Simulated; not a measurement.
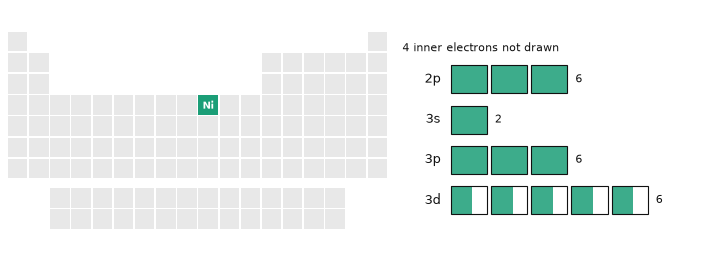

**Figure 1.** Left, the place of nickel in the periodic table; right, the outer shells as the input fills them: a box for each of the 2l + 1 orbitals, shaded by the share of the shell that is filled, with the electron count at the right.

# Atomic calculation for Ni⁴⁺

- system: Ni⁴⁺ (Z = 28, 24 electrons) in the configuration [Ar] 3d6 (high spin).
- method: scalar-relativistic Kohn-Sham, PBE, spin-polarised, spherical densities, finite nucleus (the in-house radial solver)

Input file:
```
Z 28
configuration [Ar] 3d6
relativity scalar-relativistic
functional pbe,pbe
spin polarised
nucleus finite rms 3.7757 fm
c 137.035999084
```

Energies in input and log are in hartree, lengths in bohr (the nuclear radius in fm).

Hardware: 1 CPU thread, shared host.

Output:
```
1s      1   1.0000        -304.12891661
2s      1   1.0000         -38.49645939
2p      1   3.0000         -33.44231487
3s      1   1.0000          -6.43777203
3p      1   3.0000          -4.96095114
3d      1   5.0000          -2.59116926
1s      2   1.0000        -304.12923553
2s      2   1.0000         -38.39868655
2p      2   3.0000         -33.36877735
3s      2   1.0000          -6.24247988
3p      2   3.0000          -4.76912118
3d      2   1.0000          -2.40453736
Etot -1516.2449769933817
Ekin 1537.4772500571155
Encl -3583.9312739302477
Eh 591.8181309221849
Exc -61.60908404243422
err 4.8841694760992915e-09
it 17
```

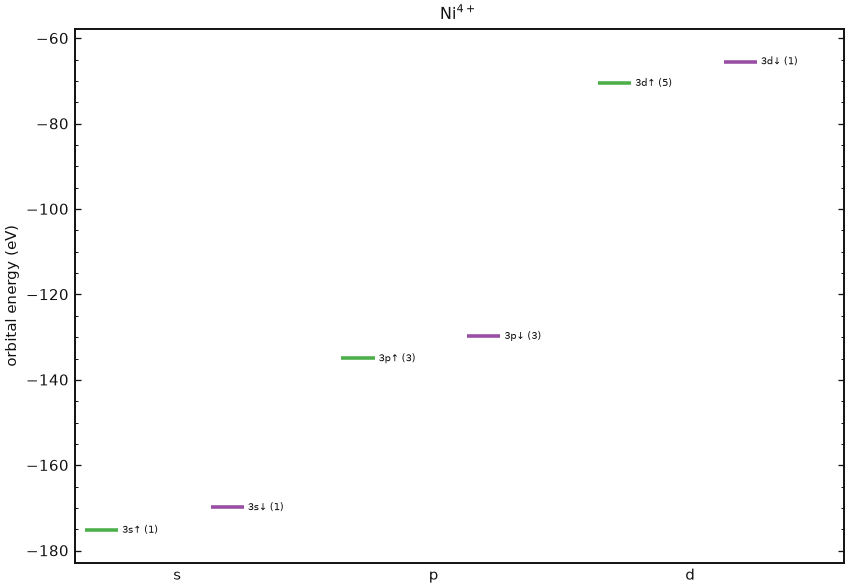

**Figure 2.** The outer levels are drawn by angular momentum (occupations in brackets, up spins at the left of each column and down spins at the right). The highest occupied level is 3d down at −65.4 eV. The highest 4 occupied levels, from the top down, are 3d down (−65.4 eV), 3d up (−70.5 eV), 3p down (−129.8 eV), 3p up (−135.0 eV). The largest exchange splitting (down less up) among the shells drawn in both spins is that of 3s, 5.31 eV.

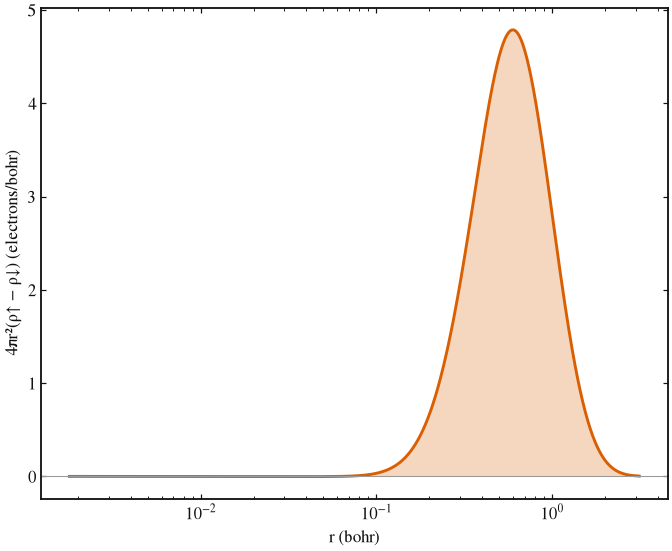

**Figure 3.** The radial spin density. The curve integrates to 4 unpaired electrons, held by 3d (+4). Its largest value, 4.79 electrons/bohr, lies near r = 0.60 bohr. Regions of the opposite sign are negligible.

Summary:

| quantity | value |
| --- | --- |
| outcome | converged |
| total energy | −1516.2450 hartree |
| kinetic energy | 1537.4773 hartree |
| electron–nucleus energy | −3583.9313 hartree |
| Hartree energy | 591.818131 hartree |
| exchange–correlation energy | −61.609084 hartree |
| radius at density 0.001 e/bohr³ | 2.45 bohr |
| SCF iterations | 17 |

Run time: the run behind this took 0.23 s on one thread (processor not recorded).
